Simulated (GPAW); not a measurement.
**Quasiparticle gap of GeS (Pnma) in GPAW**

Wanted: ground state, empty states, screening and self-energy for GeS (Pnma).

Method: PBE and many-body steps on it, plane waves, in GPAW 26.7.0.

**The experiments to reproduce.**

- Gap 1.78 eV: optical gap: neutral exciton X, direct transition at Gamma, polarized along armchair; exciton binding not added; photoluminescence and reflectance contrast; 5 K; bulk crystal (“Anisotropic Optical and Vibrational Properties of GeS”, 2021, pmc:8624986).

- Gap 1.778 eV: optical gap: free neutral exciton (X) energy extrapolated to 0 K, armchair polarized, from PL; temperature-dependent photoluminescence, O'Donnell fit; 0 K; bulk crystal (about 50 nm thick flake encapsulated in h-BN) (“Optical properties of orthorhombic germanium sulfide: Unveiling the Anisotropic Nature of Wannier Exciton”, 2023, arxiv:2305.00174).

## Step 1: The starting structure

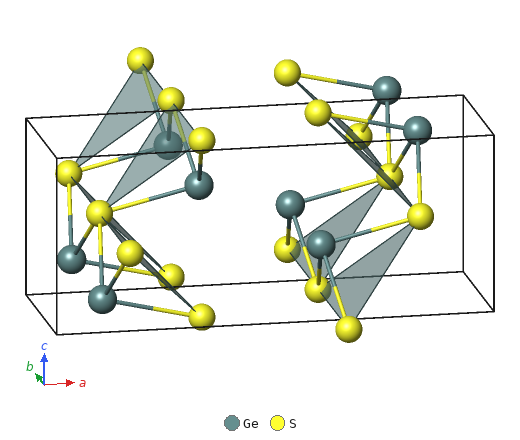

The cell as given, slightly off an axis (germanium teal, sulfur yellow). 1×2×1 cells are drawn. Some periodic images of atoms are drawn too.

Structure file:

```
Ge S
1.0
    10.48100    0.00000    0.00000
     0.00000    3.64600    0.00000
     0.00000    0.00000    4.29900
Ge S
4 4
Direct
  0.12210 0.25000 0.12770
  0.37790 0.75000 0.62770
  0.62210 0.25000 0.37230
  0.87790 0.75000 0.87230
  0.84950 0.25000 0.50230
  0.65050 0.75000 0.00230
  0.34950 0.25000 0.99770
  0.15050 0.75000 0.49770
```

The cell and positions come from the Crystallography Open Database and are kept as given unless a step says otherwise.

## Step 2: Ground state

This step: GPAW 26.7.0; DFT, PBE, plane waves, PAW.

The ground-state density comes first.

Input file run.py:

```python
import json
import numpy as np
from gpaw.mpi import world
from ase import Atoms
from gpaw import GPAW, PW, FermiDirac

atoms = Atoms(['Ge', 'Ge', 'Ge', 'Ge', 'S', 'S', 'S', 'S'],
    cell=[[10.4810000000, 0.0000000000, 0.0000000000],
      [0.0000000000, 3.6460000000, 0.0000000000],
      [0.0000000000, 0.0000000000, 4.2990000000]],
    scaled_positions=[[0.1221000000, 0.2500000000, 0.1277000000],
      [0.3779000000, 0.7500000000, 0.6277000000],
      [0.6221000000, 0.2500000000, 0.3723000000],
      [0.8779000000, 0.7500000000, 0.8723000000],
      [0.8495000000, 0.2500000000, 0.5023000000],
      [0.6505000000, 0.7500000000, 0.0023000000],
      [0.3495000000, 0.2500000000, 0.9977000000],
      [0.1505000000, 0.7500000000, 0.4977000000]],
    pbc=(True, True, True))
calc = GPAW(mode=PW(450),
    xc='PBE',
    kpts={'size': (2, 6, 6), 'gamma': True},
    occupations=FermiDirac(0.001),
    nbands=-10,
    convergence={'density': 1e-6, 'bands': -3},
    maxiter=100,
    txt='gs.txt')
atoms.calc = calc
res = {'energy': atoms.get_potential_energy()}
kpts = calc.get_ibz_k_points()
res['kpts'] = kpts
res['eigenvalues'] = [calc.get_eigenvalues(kpt=k) for k in range(len(kpts))]
res['n_electrons'] = calc.get_number_of_electrons()
calc.write('gs.gpw')

if world.rank == 0:
    with open('result.json', 'w') as f:
        json.dump(res, f, default=lambda x: x.tolist())
```

Started as:

```bash
$ mpirun -n 8 gpaw python run.py
```

Numbers of over 12 decimals in the logs are rounded to 6 here.

What it wrote:

```text
__  _  _
 | _ |_)|_||  |
 |__||  | ||/\| - 26.7.0

Input parameters:
  mode=PW(ecut=450.000000),
  convergence={'density': 1e-06, 'bands': -3},
  kpts=MonkhorstPack(size=(2, 6, 6), gamma=True),
  maxiter=100,
  nbands=-10,
  occupations=Occupations(name='fermi-dirac', width=0.001, fixmagmom=False),
  xc=XC(name='PBE')
  [... matrices ...]
Diagonalizing LCAO Hamiltonian
Converting LCAO to pw mode
   .-------------------------.
  /|                     Ge  |
 * |       SGe               |
 | |  S                      |
 | |                    S    |
 | .--------------Ge---------.
 |/  Ge                     /
 *-------------------------*

Atoms  # Å, Bohr magnetons
|   | symbol |        x |        y |        z |    initial magnetic moments |
| 0 |     Ge | 1.279730 | 0.911500 | 0.548982 | ( 0.0000,  0.0000,  0.0000) |
| 1 |     Ge | 3.960770 | 2.734500 | 2.698482 | ( 0.0000,  0.0000,  0.0000) |
| 2 |     Ge | 6.520230 | 0.911500 | 1.600518 | ( 0.0000,  0.0000,  0.0000) |
| 3 |     Ge | 9.201270 | 2.734500 | 3.750018 | ( 0.0000,  0.0000,  0.0000) |
| 4 |      S | 8.903609 | 0.911500 | 2.159388 | ( 0.0000,  0.0000,  0.0000) |
| 5 |      S | 6.817890 | 2.734500 | 0.009888 | ( 0.0000,  0.0000,  0.0000) |
| 6 |      S | 3.663109 | 0.911500 | 4.289112 | ( 0.0000,  0.0000,  0.0000) |
| 7 |      S | 1.577390 | 2.734500 | 2.139612 | ( 0.0000,  0.0000,  0.0000) |

Unit cell  # Å
| periodic |         x |        y |        z |   lengths |    angles |
|      yes | 10.481000 | 0.000000 | 0.000000 | 10.481000 | 90.000000 |
|      yes |  0.000000 | 3.646000 | 0.000000 |  3.646000 | 90.000000 |
|      yes |  0.000000 | 0.000000 | 4.299000 |  4.299000 | 90.000000 |

Number of symmetries: 2
Symmetry operations  # r_c * U_cc + t_c -> r_c
|   | kind |            matrix            |
| 0 |  E   |  1, 0, 0,  0, 1, 0,  0, 0, 1 |
| 1 |  i   | -1, 0, 0,  0,-1, 0,  0, 0,-1 |

BZ-sampling:
  Number of BZ points: 72
  Number of IBZ points: 40

  Monkhorst-Pack size: [2, 6, 6]
  Monkhorst-Pack shift: [0.25, 0.083333, 0.083333]

K-points  # in reciprocal-cell coordinates
|     |                                coordinates |     weight |
|   0 | (  0.00000000,   0.00000000,   0.00000000) | 0.01388889 |
|   1 | (  0.00000000,   0.00000000,   0.16666667) | 0.02777778 |
|   2 | (  0.00000000,   0.00000000,   0.33333333) | 0.02777778 |
|   3 | (  0.00000000,   0.00000000,   0.50000000) | 0.01388889 |
|   4 | (  0.00000000,   0.16666667,  -0.33333333) | 0.02777778 |
|   5 | (  0.00000000,   0.16666667,  -0.16666667) | 0.02777778 |
|   6 | (  0.00000000,   0.16666667,   0.00000000) | 0.02777778 |
|   7 | (  0.00000000,   0.16666667,   0.16666667) | 0.02777778 |
|   8 | (  0.00000000,   0.16666667,   0.33333333) | 0.02777778 |
|   9 | (  0.00000000,   0.16666667,   0.50000000) | 0.02777778 |
| ... |                                            |            |
|  39 | (  0.50000000,   0.50000000,   0.50000000) | 0.01388889 |

Plane wave coefficients: 3615
Cutoff: 450.000000 eV

Spin-components: 1 (collinear spins)
Bands:           30
Projectors:      40
Spin-degeneracy: 2
Datatype:        complex128

  Storage: CPU
  Wave functions: 69_408_000 bytes (8_676_000 per core)
  Projectors: 62_467_200 bytes (7_808_400 per core)
  [... matrices ...]
Parallelization:
  kpt:    8
  domain: 1
  band:   1

Density:
  Valence electrons: 40.0
  Components: 1
  Grid points: [54 18 24]
  Charge: 0.0  # |e|

Potential:
  Grid points: [54 18 24]

species:
  Ge:
    name:    Germanium
    Z:       32.0
    valence: 4
    core:    28
    charge:  0.0  # [|e|]
    compensation charges:
      type: gauss
      rc: 0.32  # [Å]
      lmax: 2
    cutoffs:
      filter: 1.77  # [Å]
      core: 3.42  # [Å]
    projectors
    | kind |    occ | energy [eV] | rcut [Å] |
    |   4s |  2.000 |     -11.726 |    1.005 |
    |   4p |  2.000 |      -3.896 |    1.005 |
    |    s |        |      15.485 |    1.005 |
    |    p |        |      23.315 |    1.005 |
    |    d |        |       0.000 |    1.005 |

    Using partial waves for Ge as LCAO basis

  S:
    name:    Sulfur
    Z:       16.0
    valence: 6
    core:    10
    charge:  0.0  # [|e|]
    compensation charges:
      type: gauss
      rc: 0.24  # [Å]
      lmax: 2
    cutoffs:
      filter: 1.77  # [Å]
      core: 1.66  # [Å]
    projectors
    | kind |    occ | energy [eV] | rcut [Å] |
    |   3s |  2.000 |     -17.254 |    0.974 |
    |   3p |  4.000 |      -7.008 |    0.979 |
    |    s |        |       9.957 |    0.974 |
    |    p |        |      20.203 |    0.979 |
    |    d |        |       0.000 |    0.900 |

    Using partial waves for S as LCAO basis

Reference energy: -271821.031000  # eV

eigensolver:
  PPCG
  Converge bands: -3
  niter=2

density mixing:
  MSR1-Mixer
  Pratt-step length: 0.05
  Maximum mixing coefficient: 0.75
  Old densities: 10
  SVD Regularization: 0.005
  Good broyden scale: 1.0
  Trust region scale: 1.0
  Backstep threshold: 4.0
  History deletion threshold: 6.0
  Fourier metric: weight=20.0, sigma=0.015

occupation numbers:
  Fermi-Dirac:
    width: 0.0010  # eV

poisson solver:
  ecut: 3600.000000  # eV

xc functional:
  name: PBE with 2 nearest neighbor stencil

Initialization done in: 2.644 s

convergence criteria:
- Maximum integral of absolute [dens]ity change: 1e-06 electrons / valence electron
- Maximum [total energy] change in last 3 cyles: 0.0005 eV / valence electron
- Maximum integral of absolute [eigenst]ate change: 4e-08 eV^2 / valence electron
maximum number of iterations: 100

SCF iterations
|iter     |     time |      energy | eigst |  dens |
|iter:   1|  |  -37.186644 | +0.39 |       |
|iter:   2|  |  -37.048432 | -1.18 | -1.01 |
|iter:   3|  |  -36.511803 | -1.56 | -1.05 |
|iter:   4|  |  -36.505439 | -2.35 | -1.56 |
|iter:   5|  |  -36.503441c| -3.19 | -2.04 |
|iter:   6|  |  -36.503348c| -4.13 | -2.50 |
|iter:   7|  |  -36.503371c| -5.09 | -3.25 |
|iter:   8|  |  -36.503377c| -5.08 | -3.71 |
|iter:   9|  |  -36.503375c| -5.93 | -4.05 |
|iter:  10|  |  -36.503375c| -7.46c| -4.73 |
|iter:  11|  |  -36.503375c| -8.29c| -5.24 |
|iter:  12|  |  -36.503375c| -8.93c| -5.81 |
|iter:  13|  |  -36.503375c| -9.26c| -6.39c|

Converged in 13 steps
SCF loop duration: 9.686 s (0.745 s/step)
Energy contributions relative to reference atoms: (reference = -271821.031000)
  [... matrices ...]
Energy contributions:
  Kinetic:          55.447829
  Coulomb:         -54.781968
  Zero:              0.198858
  External:          0.000000
  Xc:              -37.368094
  Entropy:          -0.000000
  Spinorbit:         0.000000
  ----------------------------
  Free energy:     -36.503375
  Extrapolated:    -36.503375

dipole moment: (0.001305, 0.000454, 0.000535)  # |e|*Ang

Fermi level: 6.512
Eigenvalues  # (at kpt = [0.000, 0.000, 0.000])
| band index |      eig [eV] | occ [0-2] |
|          0 |        -8.834 |     2.000 |
|        ... |               |           |
|         12 |         2.291 |     2.000 |
|         13 |         2.669 |     2.000 |
|         14 |         3.575 |     2.000 |
|         15 |         3.730 |     2.000 |
|         16 |         4.120 |     2.000 |
|         17 |         4.962 |     2.000 |
|         18 |         4.963 |     2.000 |
|         19 |         5.807 |     2.000 |
|         20 |         6.920 |     0.000 |
[...]
|         24 |         8.948 |     0.000 |
|         25 |         9.188 |     0.000 |
|         26 |         9.759 |     0.000 |
|         27 |        10.508 |     0.000 |
|        ... |               |           |
|         29 |        11.934 |     0.000 |

Gap: 1.112 eV
Transition (v -> c):
  (s=0, k=0, n=19, [0.00, 0.00, 0.00]) -> (s=0, k=0, n=20, [0.00, 0.00, 0.00])
No difference between direct/indirect transitions
# Writing to gs.gpw (mode='')
  [... matrices ...]
```

Run time: 15 s. Hardware: 8 MPI ranks of AMD EPYC 7R43, shared host; peak memory 1.6 GiB; 1.9 min of CPU time.

This step gave:

```yaml
total_energy: -36.50 eV
gap: 1.112 eV
k_of_the_valence_top: 0, 0, 0
k_of_the_conduction_bottom: 0, 0, 0
least_direct_gap: 1.112 eV
```

The gap is direct, at Γ.

## Step 3: Bands along the symmetry lines

Levels along a band path, at the cheap level, show where the edges lie and whether the meshes to come will hold them.

Input file run.py:

```python
import json
import numpy as np
from gpaw.mpi import world
from gpaw import GPAW

path = [[0.000000, 0.000000, 0.000000],
    [0.062500, 0.000000, 0.000000],
    [0.125000, 0.000000, 0.000000],
    [0.187500, 0.000000, 0.000000],
    [0.250000, 0.000000, 0.000000],
    [0.312500, 0.000000, 0.000000],
    [0.375000, 0.000000, 0.000000],
    [0.437500, 0.000000, 0.000000],
    [0.500000, 0.000000, 0.000000],
    [0.500000, 0.062500, 0.000000],
    [0.500000, 0.125000, 0.000000],
    [0.500000, 0.187500, 0.000000],
    [0.500000, 0.250000, 0.000000],
    [0.500000, 0.312500, 0.000000],
    [0.500000, 0.375000, 0.000000],
    [0.500000, 0.437500, 0.000000],
    [0.500000, 0.500000, 0.000000],
    [0.437500, 0.500000, 0.000000],
    [0.375000, 0.500000, 0.000000],
    [0.312500, 0.500000, 0.000000],
    [0.250000, 0.500000, 0.000000],
    [0.187500, 0.500000, 0.000000],
    [0.125000, 0.500000, 0.000000],
    [0.062500, 0.500000, 0.000000],
    [0.000000, 0.500000, 0.000000],
    [0.000000, 0.437500, 0.000000],
    [0.000000, 0.375000, 0.000000],
    [0.000000, 0.312500, 0.000000],
    [0.000000, 0.250000, 0.000000],
    [0.000000, 0.187500, 0.000000],
    [0.000000, 0.125000, 0.000000],
    [0.000000, 0.062500, 0.000000],
    [0.000000, 0.000000, 0.000000],
    [0.000000, 0.000000, 0.062500],
    [0.000000, 0.000000, 0.125000],
    [0.000000, 0.000000, 0.187500],
    [0.000000, 0.000000, 0.250000],
    [0.000000, 0.000000, 0.312500],
    [0.000000, 0.000000, 0.375000],
    [0.000000, 0.000000, 0.437500],
    [0.000000, 0.000000, 0.500000],
    [0.062500, 0.000000, 0.500000],
    [0.125000, 0.000000, 0.500000],
    [0.187500, 0.000000, 0.500000],
    [0.250000, 0.000000, 0.500000],
    [0.312500, 0.000000, 0.500000],
    [0.375000, 0.000000, 0.500000],
    [0.437500, 0.000000, 0.500000],
    [0.500000, 0.000000, 0.500000],
    [0.500000, 0.062500, 0.500000],
    [0.500000, 0.125000, 0.500000],
    [0.500000, 0.187500, 0.500000],
    [0.500000, 0.250000, 0.500000],
    [0.500000, 0.312500, 0.500000],
    [0.500000, 0.375000, 0.500000],
    [0.500000, 0.437500, 0.500000],
    [0.500000, 0.500000, 0.500000],
    [0.437500, 0.500000, 0.500000],
    [0.375000, 0.500000, 0.500000],
    [0.312500, 0.500000, 0.500000],
    [0.250000, 0.500000, 0.500000],
    [0.187500, 0.500000, 0.500000],
    [0.125000, 0.500000, 0.500000],
    [0.062500, 0.500000, 0.500000],
    [0.000000, 0.500000, 0.500000],
    [0.000000, 0.437500, 0.500000],
    [0.000000, 0.375000, 0.500000],
    [0.000000, 0.312500, 0.500000],
    [0.000000, 0.250000, 0.500000],
    [0.000000, 0.187500, 0.500000],
    [0.000000, 0.125000, 0.500000],
    [0.000000, 0.062500, 0.500000],
    [0.000000, 0.000000, 0.500000],
    [0.500000, 0.000000, 0.000000],
    [0.500000, 0.000000, 0.062500],
    [0.500000, 0.000000, 0.125000],
    [0.500000, 0.000000, 0.187500],
    [0.500000, 0.000000, 0.250000],
    [0.500000, 0.000000, 0.312500],
    [0.500000, 0.000000, 0.375000],
    [0.500000, 0.000000, 0.437500],
    [0.500000, 0.000000, 0.500000],
    [0.000000, 0.500000, 0.000000],
    [0.000000, 0.500000, 0.062500],
    [0.000000, 0.500000, 0.125000],
    [0.000000, 0.500000, 0.187500],
    [0.000000, 0.500000, 0.250000],
    [0.000000, 0.500000, 0.312500],
    [0.000000, 0.500000, 0.375000],
    [0.000000, 0.500000, 0.437500],
    [0.000000, 0.500000, 0.500000],
    [0.500000, 0.500000, 0.000000],
    [0.500000, 0.500000, 0.062500],
    [0.500000, 0.500000, 0.125000],
    [0.500000, 0.500000, 0.187500],
    [0.500000, 0.500000, 0.250000],
    [0.500000, 0.500000, 0.312500],
    [0.500000, 0.500000, 0.375000],
    [0.500000, 0.500000, 0.437500],
    [0.500000, 0.500000, 0.500000]]
calc = GPAW('gs.gpw').fixed_density(kpts=path,
    symmetry='off',
    nbands=30,
    convergence={'bands': 26},
    txt='bands.txt')
res = {}
kpts = calc.get_ibz_k_points()
res['kpts'] = kpts
res['eigenvalues'] = [calc.get_eigenvalues(kpt=k) for k in range(len(kpts))]
res['n_electrons'] = calc.get_number_of_electrons()

if world.rank == 0:
    with open('result.json', 'w') as f:
        json.dump(res, f, default=lambda x: x.tolist())
```

Started as:

```bash
$ mpirun -n 8 gpaw python run.py
```

What it wrote:

```text
Diagonalizing LCAO Hamiltonian
Converting LCAO to pw mode
convergence criteria:
- Maximum integral of absolute [eigenst]ate change: 4e-08 eV^2 / valence electron
maximum number of iterations: 100

SCF iterations
|iter     |     time |      energy | eigst |  dens |
|iter:   1|  |             | +0.33 |       |
|iter:   2|  |             | -1.31 |       |
|iter:   3|  |             | -2.31 |       |
[...]
|iter:  10|  |             | -6.67 |       |
|iter:  11|  |             | -7.18 |       |
|iter:  12|  |             | -7.61c|       |
SCF steps: 12
  __  _  _
 | _ |_)|_||  |
 |__||  | ||/\| - 26.7.0

Input parameters:
  mode=PW(ecut=450.000000),
  convergence={'bands': 26},
  gpts=array([54, 18, 24]),
  kpts=KPoints(kpts=array([[0.    , 0.    , 0.    ],
         [0.0625, 0.    , 0.    ],
         [0.125 , 0.    , 0.    ],
         [0.1875, 0.    , 0.    ],
         [0.25  , 0.    , 0.    ],
         [0.3125, 0.    , 0.    ],
         [0.375 , 0.    , 0.    ],
[...]
[0.5   , 0.0625, 0.    ],
[...]
[0.5   , 0.1875, 0.    ],
[...]
[0.5   , 0.3125, 0.    ],
[...]
[0.    , 0.    , 0.0625],
[...]
[0.    , 0.    , 0.1875],
[...]
[0.    , 0.    , 0.3125],
[...]
[0.1875, 0.5   , 0.5   ],
[...]
[0.0625, 0.5   , 0.5   ],
[...]
[0.    , 0.1875, 0.5   ],
[...]
[0.    , 0.0625, 0.5   ],
[...]
[0.5   , 0.5   , 0.25  ],
         [0.5   , 0.5   , 0.3125],
         [0.5   , 0.5   , 0.375 ],
         [0.5   , 0.5   , 0.4375],
         [0.5   , 0.5   , 0.5   ]])),
  maxiter=100,
  nbands=30,
  occupations=Occupations(name='fermi-dirac', width=0.001, fixmagmom=False),
  parallel={},
  symmetry=Symmetry(point_group=False, time_reversal=False),
  xc=XC(name='PBE')
  [... matrices ...]
timing:  # [seconds]
  Total: 0.058  # ━━━━━━━━━━━━━━━━━━━━━━━━━━━━━━━━━━━━━━━━━━━━━━━━━━━━━━━━━━━
```

Elapsed: 22 s, on 8 MPI ranks; peak memory 1.9 GiB; 2.8 min of CPU time.

This step gave:

```
gap                        : 1.111 eV
k of the valence top       : 0, 0, 0.3125
k of the conduction bottom : 0, 0, 0
least direct gap           : 1.112 eV
```

The gap is 1.111 eV, −0.001 eV from the run before at this level.

The electronic bands at the labelled points (eV, zero at the top of the highest filled band):

```csv
point,band 17,band 18,band 19,band 20,band 21,band 22,band 23,band 24
Γ,-1.69,-0.85,-0.85,0.00,1.11,2.56,2.75,3.02
X,-1.93,-1.93,-0.36,-0.36,2.39,2.39,2.60,2.60
S,-1.48,-1.48,-1.48,-1.48,1.82,1.82,1.82,1.82
Y,-1.45,-1.45,-1.11,-1.11,1.55,1.55,1.58,1.58
Γ,-1.69,-0.85,-0.85,0.00,1.11,2.56,2.75,3.02
Z,-0.96,-0.96,-0.19,-0.19,1.71,1.71,2.60,2.60
U,-0.74,-0.74,-0.22,-0.22,1.69,1.69,2.45,2.45
R,-1.44,-1.44,-1.44,-1.44,2.83,2.83,2.83,2.83
T,-2.17,-2.17,-1.38,-1.38,3.14,3.14,3.32,3.32
Z,-0.96,-0.96,-0.19,-0.19,1.71,1.71,2.60,2.60
jump to X,-1.93,-1.93,-0.36,-0.36,2.39,2.39,2.60,2.60
U,-0.74,-0.74,-0.22,-0.22,1.69,1.69,2.45,2.45
jump to Y,-1.45,-1.45,-1.11,-1.11,1.55,1.55,1.58,1.58
T,-2.17,-2.17,-1.38,-1.38,3.14,3.14,3.32,3.32
jump to S,-1.48,-1.48,-1.48,-1.48,1.82,1.82,1.82,1.82
R,-1.44,-1.44,-1.44,-1.44,2.83,2.83,2.83,2.83
```

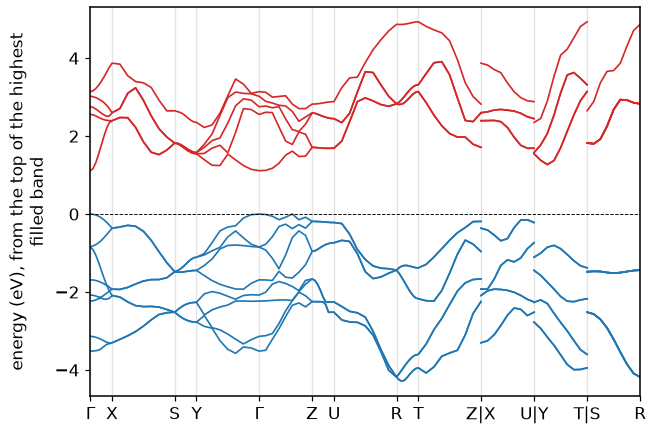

Electronic bands along the path; lines of filled and empty bands in two colours.

## Step 4: Empty states on the mesh, 2×4×4 mesh, 228 bands

The sums over transitions need many empty states on a uniform mesh; this step solves for them.

Input file run.py:

```python
import json
import numpy as np
from gpaw.mpi import world
from gpaw import GPAW

calc = GPAW('gs.gpw').fixed_density(kpts={'size': (2, 4, 4), 'gamma': True},
    nbands=266,
    convergence={'bands': 228},
    txt='nscf.txt')
calc.write('full.gpw', mode='all')
res = {}
kpts = calc.get_ibz_k_points()
res['kpts'] = kpts
res['eigenvalues'] = [calc.get_eigenvalues(kpt=k) for k in range(len(kpts))]
res['n_electrons'] = calc.get_number_of_electrons()

if world.rank == 0:
    with open('result.json', 'w') as f:
        json.dump(res, f, default=lambda x: x.tolist())
```

Started as:

```bash
$ mpirun -n 8 gpaw python run.py
```

What it wrote:

```text
Diagonalizing LCAO Hamiltonian
Converting LCAO to pw mode
convergence criteria:
- Maximum integral of absolute [eigenst]ate change: 4e-08 eV^2 / valence electron
maximum number of iterations: 100

SCF iterations
|iter     |     time |      energy | eigst |  dens |
|iter:   1|  |             | +4.18 |       |
|iter:   2|  |             | +3.00 |       |
|iter:   3|  |             | +1.89 |       |
[...]
|iter:  14|  |             | -6.96 |       |
|iter:  15|  |             | -7.37 |       |
|iter:  16|  |             | -7.70c|       |
SCF steps: 16
  __  _  _
 | _ |_)|_||  |
 |__||  | ||/\| - 26.7.0

Input parameters:
  mode=PW(ecut=450.000000),
  convergence={'bands': 228},
  gpts=array([54, 18, 24]),
  kpts=MonkhorstPack(size=(2, 4, 4), gamma=True),
  maxiter=100,
  nbands=266,
  occupations=Occupations(name='fermi-dirac', width=0.001, fixmagmom=False),
  parallel={},
  xc=XC(name='PBE')
# Writing to full.gpw (mode='all')
  [... matrices ...]

timing:  # [seconds]
  Total: 0.361  # ━━━━━━━━━━━━━━━━━━━━━━━━━━━━━━━━━━━━━━━━━━━━━━━━━━━━━━━━━━━
```

Elapsed: 77 s, on 8 MPI ranks; peak memory 1.9 GiB; 10 min of CPU time.

This step gave:

```yaml
gap: 1.112 eV
k_of_the_valence_top: 0, 0, 0
k_of_the_conduction_bottom: 0, 0, 0
least_direct_gap: 1.112 eV
k_points_computed: 20
lowest_point_of_the_top_converged_band_above_the_valence_top: 56.6211 eV
```

On this mesh the gap is 1.112 eV.

(Part 1 of 2 ends here.)

[Paths, hosts, dates, memory and timing lines, banners, echoed tables and standing remarks are left out of the program output.]

[Logs are printed without paths, hosts, clocks, repeated set-up lines and the standing remarks that a program may print on its own settings, such as how far it seeks lower states.]

[Runs of the session that timed out or met a known fault of the program may be left out.]

[Hosts, paths, dates, database ids (printed as entryN), source tags and the programs' standing remarks are cut or masked in the printed files.]
